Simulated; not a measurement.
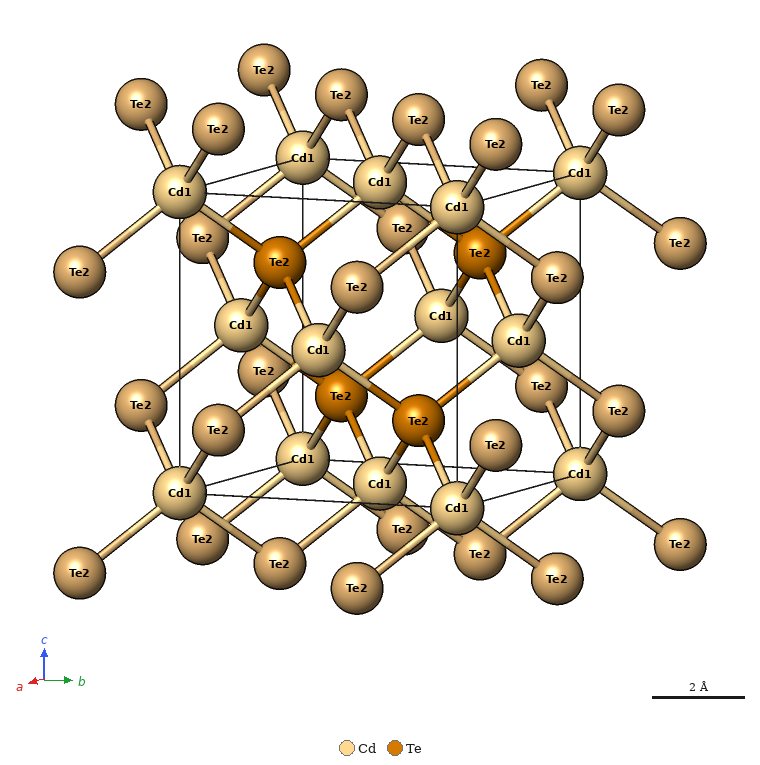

*The structure (ball-and-stick view of the cell 4 times as large as that of the calculation, set on its symmetry axes, seen slightly off an axis; neighbours outside the cell are drawn fainter; atoms are numbered from 1 in the order of the input).*

Single-point calculation, with input and output: CdTe

- system: CdTe (F-43m, 2 atoms in the cell)
- method: DFT, PBE, plane waves, PAW, no spin polarisation

The structure derives from a Materials Project entry. Figures and captions count atoms from 1; the log counts them from 0 in places.

**Input file**
```yaml
crystal:
  lattice:
    - [0.0, 3.3096311549, 3.3096311549]
    - [3.3096311549, 0.0, 3.3096311549]
    - [3.3096311549, 3.3096311549, 0.0]
  atoms:
    - { symbol: Cd, position: [0.0, 0.0, 0.0] }
    - { symbol: Te, position: [0.75, 0.75, 0.75] }
basis:
  ecutwfc: 420
kpoints:
  mp_grid: { grid: [10, 10, 10] }
hamiltonian:
  xc: pbe
scf:
  occupations: { method: gaussian, width: 0.02 }
  lower_state_search: standard
output:
  forces: true
  eigenvalues: true
  stress: true
accuracy: high
```

Launched with:
```bash
dft run input.yaml --threads 8 --pin off --max-ram 20480MiB --backend cpu --events-out ev --progress --plain --runs-dir out
```

**What the program printed**
```
Engine: dft, x86_64-unknown-linux-gnu
Pseudopotentials: kind: paw
Pseudopotential: Cd, paw, valence charge 20, recommended cutoff 420 eV (normal), Cd.paw
Pseudopotential: Te, paw, valence charge 16, recommended cutoff 420 eV (normal), Te.paw
Functional definition: PBE
  parameter kappa = 0.804
  parameter beta = 0.06672455060314922
  exchange = pbe_x(kappa = kappa, mu = beta*pi^2/3)
  correlation = pbe_c(beta = beta)
Crystal: 2 atoms, lattice volume = 72.505 Å³
Basis set: ecut = 420 eV, 1411 PW (Γ), exchange–correlation on 72×72×72 points (8 copies of the dense FFT grid, shifted against one another)
Bands: 22, of which v1, the nominal top of the filled ones, is band 18 counted from 1 (17 counted from 0)
Symmetry: 24 space group operations
Space group: F-43m (ITA 216), of the structure as read, at distance tolerance 4.2e-5 Å
k-points: 47 of 1000 (time reversal used)
Non-local potential: Cd, projectors of the file, l = 0: 3, l = 1: 2, l = 2: 2, l = 3: 1
Non-local potential: Te, projectors of the file, l = 0: 2, l = 1: 2, l = 2: 2, l = 3: 2
PAW form: soft (Blöchl's): semilocal exchange-correlation on the pseudo side does not see the compensation charge
PAW one-centre angular grid: Cd, 590 points (default); XC on 64 Gauss nodes
PAW one-centre angular grid: Te, 590 points (default); XC on 64 Gauss nodes
Initial density: superposition of atomic densities (neutral atoms: chi_scale 0, normalization atom), corrected by the library's trained network
Initial wavefunctions: pseudopotential atomic-orbital guess
Functional: x = pbe(κ = 0.804, μ = 0.2195149727645171), c = pbe(β = 0.06672455060314922)
SCF iter   1: F=—  HF=-15235.340183 eV  |F-HF|=—  |Δ(HF+E_count)|=         —  Δρ=1.49e-3  dr2=4.12e-3  ethr=1.77e-3  ⟨swp⟩=6.2  Hψ=4928  notcnv=0
preconditioner: auto → none  [insulator: Δε(μ)=0.558 eV  Ē_g=11.162 eV  σ=0.020 eV  W_gap=1.00  n_scr=14 (ndim 8)  ℏωp=18.5 eV  f_vac=0.209  D(μ)=0.00/eV (n_scr^D=0)  ε∞_Penn≈3.7]
SCF iter   2: F=—  HF=-15235.339317 eV  |F-HF|=—  |Δ(HF+E_count)|=   8.66e-4  Δρ=5.49e-4  dr2=2.24e-4  ethr=1.14e-5  ⟨swp⟩=2.8  Hψ=2086  notcnv=0
SCF iter   3: F=—  HF=-15235.339378 eV  |F-HF|=—  |Δ(HF+E_count)|=   6.09e-5  Δρ=1.99e-4  dr2=3.07e-5  ethr=6.23e-7  ⟨swp⟩=3.0  Hψ=1995  notcnv=0
SCF iter   4: F=—  HF=-15235.339416 eV  |F-HF|=—  |Δ(HF+E_count)|=   3.72e-5  Δρ=8.96e-5  dr2=8.40e-6  ethr=8.54e-8  ⟨swp⟩=2.5  Hψ=1691  notcnv=0
SCF iter   5: F=—  HF=-15235.339431 eV  |F-HF|=—  |Δ(HF+E_count)|=   1.53e-5  Δρ=2.51e-5  dr2=5.48e-7  ethr=2.33e-8  ⟨swp⟩=2.0  Hψ=1457  notcnv=0
iter 6 met the thresholds in force, and the SCF goes on for the forces or the stress (scf.convergence.dr2_threshold)
SCF iter   6: F=-15235.339433 eV  HF=-15235.339433 eV  |F-HF|=4.29e-8  |Δ(HF+E_count)|=   2.23e-6  Δρ=3.24e-6  dr2=9.45e-9  ethr=2.78e-10  ⟨swp⟩=7.1  Hψ=4796  notcnv=0
SCF iter   7: F=—  HF=-15235.339433 eV  |F-HF|=—  |Δ(HF+E_count)|=   5.10e-8  Δρ=4.26e-7  dr2=1.58e-10  ethr=2.62e-11  ⟨swp⟩=2.0  Hψ=1457  notcnv=0
SCF iter   8: F=-15235.339433 eV  HF=-15235.339433 eV  |F-HF|=1.82e-12  |Δ(HF+E_count)|=  9.88e-10  Δρ=7.22e-8  dr2=2.79e-12  ethr=1.00e-12  ⟨swp⟩=5.8  Hψ=3809  notcnv=0
SCF 1 converged in 8 iterations: F = -15235.339433 eV  dr2 = 2.79e-12
  greatest PAW one-centre occupation: 1.000 electrons in one spin orbital (limit 2), on the Cd atom at site 0 (counted from 0), in its partial waves of l = 0
```

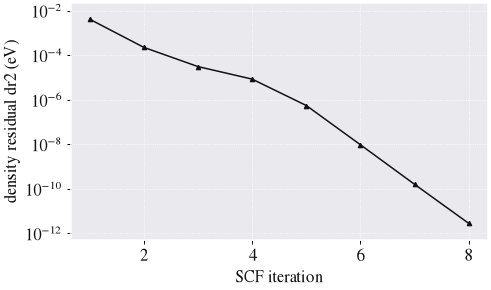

*Convergence of the self-consistent field: density residual dr2 against the SCF iteration.*

The residual falls at every step.

```
SCF converged after 8 iterations
Free energy (F): -15235.339433 eV
Harris-Foulkes:  -15235.339433 eV  (|F-HF|=1.82e-12)
Internal energy: -15235.339433 eV  (E = F + TS)
E sigma→0 (E₀):  -15235.339433 eV
Fermi energy:    6.887701 eV
--- Per-component energies (eV) ---
  E_band       = -815.331349
  E_kinetic    = 684.541713
  E_local      = -5556.590145  (includes V_loc(G=0)·N_el)
  E_nonlocal   = -276.747761
  E_hartree    = 2789.668085
  E_xc         = -300.455506
  E_vxc        = -324.981047  (∫ρ·V_xc dr)
  E_paw        = -8746.036244  (= ΣΔE_a)
  E_vpaw       = -920.890109  (= ΣTr[D̂ρ^β])
  E_aug_tail   = -0.000160  (compensation charges beyond the density's cutoff)
  E_ewald      = -3829.719415
  E_smearing   = -0.000000  (= −TS)
  E_closure    = 0.000000  (closes the sum)
  Σ components = -15235.339433   (vs F -15235.339433, Δ=0.00e0)
--- Forces (eV/Å), atoms counted from 1 ---
  atom   1  Cd    -0.00000000     0.00000000    -0.00000000
  atom   2  Te     0.00000000    -0.00000000     0.00000000
  max |Σ_I F_I| component: 1.27e-16 eV/Å
--- Stress (GPa, compression-positive) ---
       -0.015477      -0.000000      -0.000000
        0.000000      -0.015477       0.000000
       -0.000000       0.000000      -0.015477
  P = ⅓ Tr σ = -0.0155 GPa (-0.155 kbar)
--- Band table (eV; the first three rows and the last of 47) ---
  k-point 0: bands = ["-95.3809", "-56.4430", "-56.4430", "-56.4430", "-29.2950", "-29.2950", "-29.2950", "-29.2891", "-29.2891", "-4.2364", "-1.4844", "-1.4844", "-1.4844", "-1.2674", "-1.2674", "6.5952", "6.5952", "6.5952", "7.1795", "11.2494", "11.2494", "11.2494"]
  k-point 1: bands = ["-95.3809", "-56.4430", "-56.4430", "-56.4430", "-29.2950", "-29.2950", "-29.2950", "-29.2891", "-29.2891", "-4.2037", "-1.4783", "-1.4783", "-1.4575", "-1.2679", "-1.2679", "5.7007", "6.5161", "6.5161", "7.8990", "11.1849", "11.3789", "11.3789"]
  k-point 2: bands = ["-95.3809", "-56.4430", "-56.4430", "-56.4430", "-29.2950", "-29.2949", "-29.2949", "-29.2890", "-29.2890", "-4.1178", "-1.4633", "-1.4633", "-1.3717", "-1.2681", "-1.2681", "4.5686", "6.3264", "6.3264", "8.4095", "11.4629", "11.6510", "11.6510"]
  k-point 46: bands = ["-95.3809", "-56.4430", "-56.4430", "-56.4430", "-29.2951", "-29.2948", "-29.2945", "-29.2891", "-29.2888", "-3.7936", "-1.3802", "-1.3747", "-1.2972", "-1.2613", "-0.7887", "2.6967", "4.5572", "4.6823", "10.4423", "10.8527", "12.6105", "13.1661"]
```

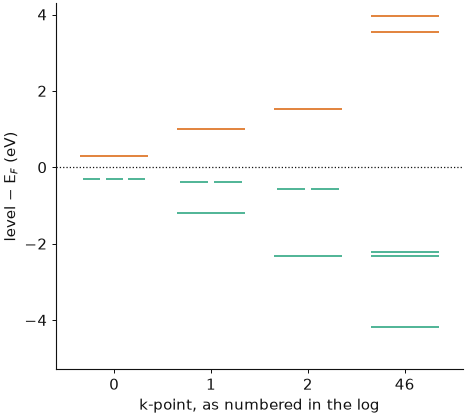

*Kohn–Sham levels near the Fermi level (dotted) at the few k-points that the log prints; levels within 0.02 eV of each other stand side by side.*

Among these points the highest filled and lowest empty levels are 0.58 eV apart, which is the gap on the mesh.

**Key numbers**

```tsv
quantity	value
outcome	converged
space group (tolerance 0.01 Å)	F-43m (216)
electrons treated	36
free energy	−15235.3394 eV
Fermi energy	6.888 eV
gap on the k-point mesh	0.58 eV
pressure	−0.02 GPa
largest force (length of the vector)	under 0.001 eV/Å
hardware	8 threads of Intel Xeon @ 2.50GHz (Skylake/Cascade Lake), 64 GiB of memory available, shared host
wall time	1.3 s (CPU time 7.7 s)
peak memory	0.56 GiB
```

Settings chosen away from the usual ones: accuracy set to high; scf.lower_state_search set to standard.
